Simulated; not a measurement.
# TiO₂: zone-centre modes as displacements

Anatase (TiO₂), tetragonal, space group I4₁/amd (No. 141), with a = 3.740 Å and c = 9.458 Å. Drawn are two of the zone-centre modes. The arrows give direction and relative size of each atom's displacement. Modes computed with LDA by linear response, at the computed lattice constants.

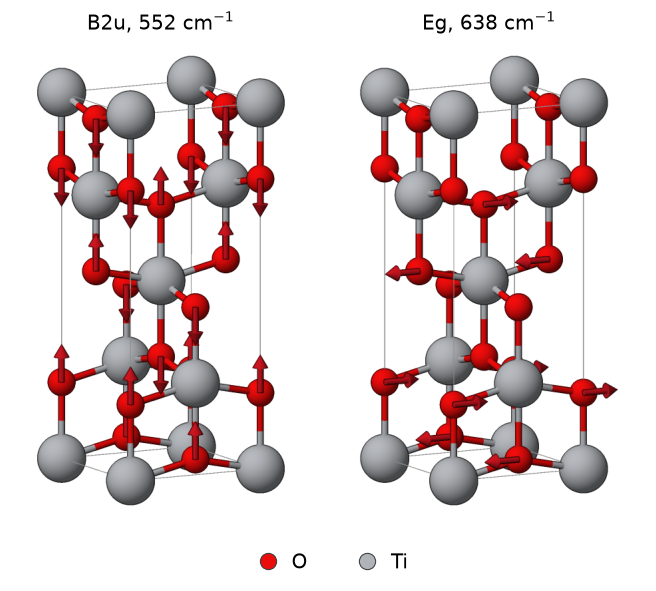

- The B2u mode at 552 cm⁻¹: only O atoms move. It absorbs no infrared light.
- The Eg mode at 638 cm⁻¹ is twofold, so the motion can also point elsewhere; in it O has 99 % of the kinetic energy. It absorbs no infrared light.

The run (DFPT phonons, LDA, TiO2, 6 atoms, k-mesh 12×12×12, cutoff 420 eV) took 3.4 min on 8 threads of Intel Xeon 6975P-C (Granite Rapids), shared host.
